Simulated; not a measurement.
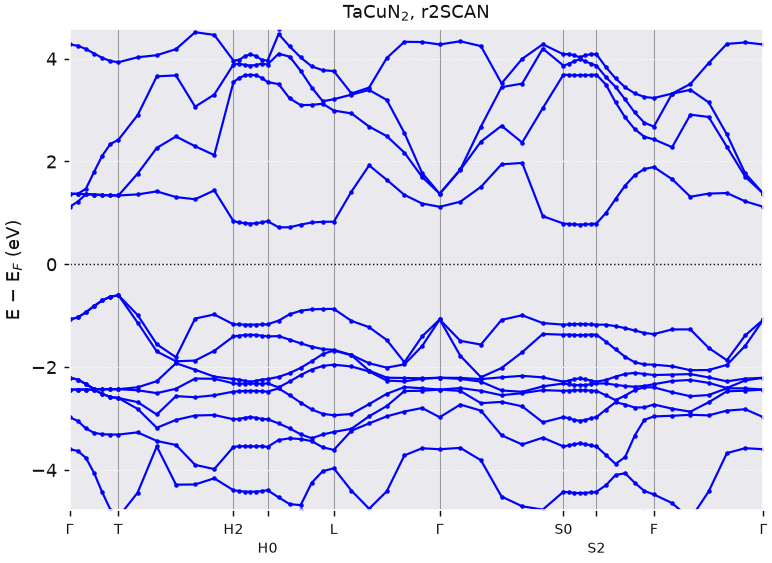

Band structure. Energies are counted from the Fermi level. The path runs straight from each named point to the next. The path has few k points, so lines between them are rough.

System: TaCuN2, space group R-3m (No. 166), 4 atoms in the cell, a database entry, rescaled.

Space group R-3m:H (No. 166). a = 3.155 Å, b = 3.155 Å, c = 17.543 Å, α = 90.00°, β = 90.00°, γ = 120.00°
```
atom  site  symmetry       x       y       z
  Ta    3b       -3m  0.3333  0.6667  0.1667
  Cu    3a       -3m  0.0000  0.0000  0.0000
   N    6c        3m  0.0000  0.0000  0.1190
```

Level of theory: DFT with r2SCAN, PAW plane waves, no spin polarisation, 10×10×10 k mesh, Fermi-Dirac smearing of 0.08 eV.

Metal, semiconductor or insulator, and what is the gap?

The material is gapped. The gap along this path is 1.32 eV and indirect, from the valence-band top at T to the conduction-band bottom between H0 and L; the smallest direct gap is 1.67 eV, between H0 and L.

What are the direct gaps at T, S2 and S0?

The direct gaps are 1.94 eV at T, 1.97 eV at S2 and 1.97 eV at S0.

The atoms aren't at rest in this cell (largest force 6.3 eV/Å), so the relaxed material can differ. The cell is at 16 GPa in this functional. Spin-orbit coupling is left out, which matters for Ta.

Run time: the run behind this (4 atoms in its input) took 43 s of wall time on one thread (processor not recorded). The program was a development build.
